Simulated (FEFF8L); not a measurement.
# Fine structure above the Co K edge of AlCo

AlCo in the cubic space group Pm3̄m, with a = 2.819 Å. The EXAFS of the Co atoms was computed with FEFF from the structure: scattering paths within 5.1 Å, amplitude factor 1. Left: the oscillations, weighted by k². Right: the size of their Fourier transform over k from 3 to 14.5 1/Å. Ticks at the foot mark the neighbours' distances.

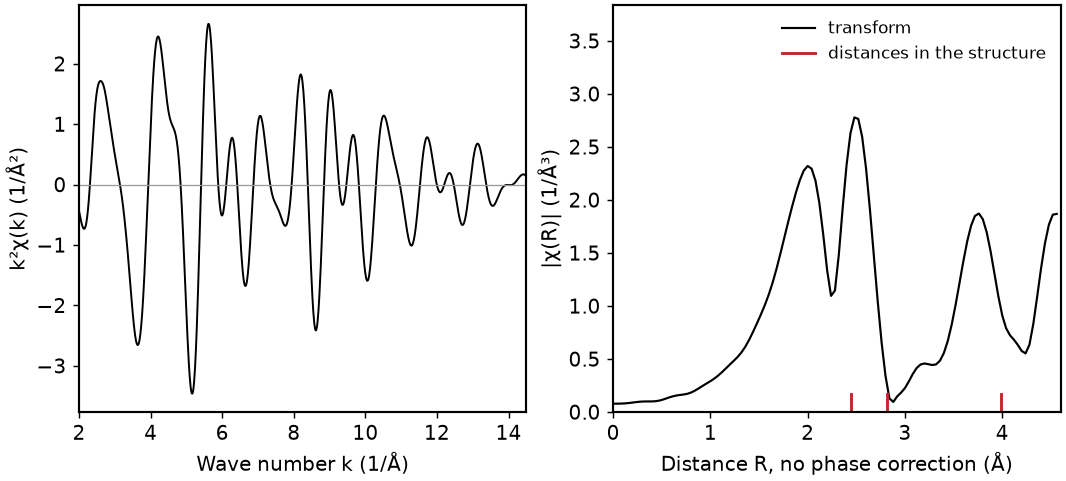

The nearest neighbours are eight Al at 2.44 Å, six Co at 2.82 Å and 12 Co at 3.99 Å. The transform's peaks needn't stand at these distances: no phase correction is made, shells interfere, scattering over several neighbours adds peaks of its own, and a heavy neighbour alone can give two peaks. The highest peak lies at 2.50 Å. The curves are for 300 K; the thermal damping follows a Debye model with 440 K, an assumed value. One Debye temperature serves for all pairs, so stiff bonds are damped too much and soft ones too little. The cell comes from a calculation, not from diffraction.

Run time: 17 s on 1 thread of Arm Neoverse N1, shared host (FEFF8L, EXAFS paths, AlCo, core hole full).
